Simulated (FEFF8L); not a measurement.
# EXAFS of MnS at the Mn K edge

Rambergite (MnS) in the hexagonal space group P6₃mc, a = 3.976 Å and c = 6.432 Å. The EXAFS of the Mn atoms was computed with FEFF from the structure: scattering paths within 5 Å, amplitude factor 1. Left: the oscillations, weighted by k². Right: the size of their Fourier transform over k from 3 to 14.5 1/Å. Ticks at the foot mark the neighbours' distances.

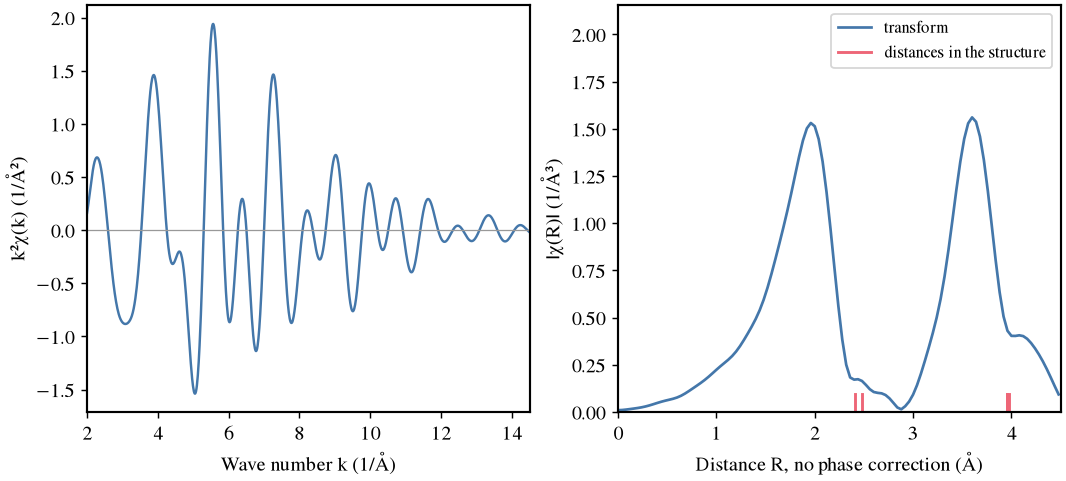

The transform's first clear peak stands at 1.96 Å, 0.46 Å short of the nearest shell (three S at 2.41 Å and one S at 2.48 Å): without a phase correction peaks appear at too small a distance. Farther out follow six Mn at 3.95 Å, one S at 3.96 Å and six Mn at 3.98 Å. The highest peak lies at 3.60 Å. Thermal motion is put in for 300 K by a Debye model, whose Debye temperature of 410 K is assumed. One Debye temperature serves for all pairs, so stiff bonds are damped too much and soft ones too little.

Run time: 1.8 s on 1 thread of Arm Neoverse N1, shared host (FEFF8L, EXAFS paths, MnS, core hole full).
